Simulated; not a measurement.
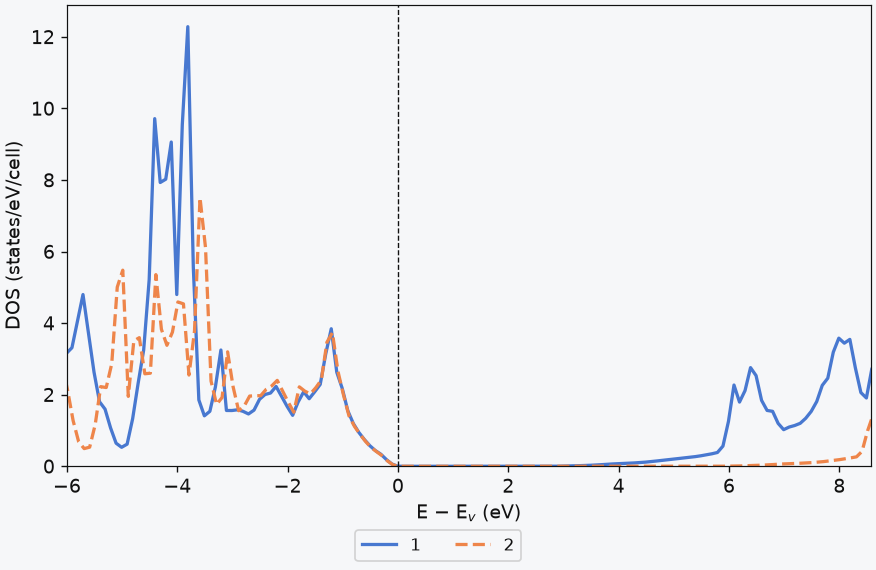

Total densities of states of MnO, space group P6_3mc, 4 atoms in the cell, MnO type, by two methods on the same cell. Each is counted from its own valence-band top.

**Which curve is which? The methods: LC-wPBE, HSE06 form with exact-exchange fraction 0.45.**

1 is HSE06 form with exact-exchange fraction 0.45; 2 is LC-wPBE. HSE06 form with exact-exchange fraction 0.45 gives a gap of 2.58 eV and LC-wPBE gives a gap of 5.62 eV.

Settings. HSE06 form with exact-exchange fraction 0.45: DFT HSE06 form with exact-exchange fraction 0.45, screening 0.1 1/A, scalar-relativistic, plane waves, PAW, spin-polarised, 6×6×4 k mesh, 420 eV cutoff. LC-wPBE: DFT LC-wPBE, scalar-relativistic, plane waves, PAW, spin-polarised, 6×6×4 k mesh, 420 eV cutoff.

A lower state was found for this cell.

Cost: of two timed runs behind this (inputs of 4 atoms), the shorter took 50 s of wall time and the longer 60 s, on 4 threads of Arm Neoverse V2. For example: LC-wPBE single point, 60 s. The hosts were shared, and the program was a development build.
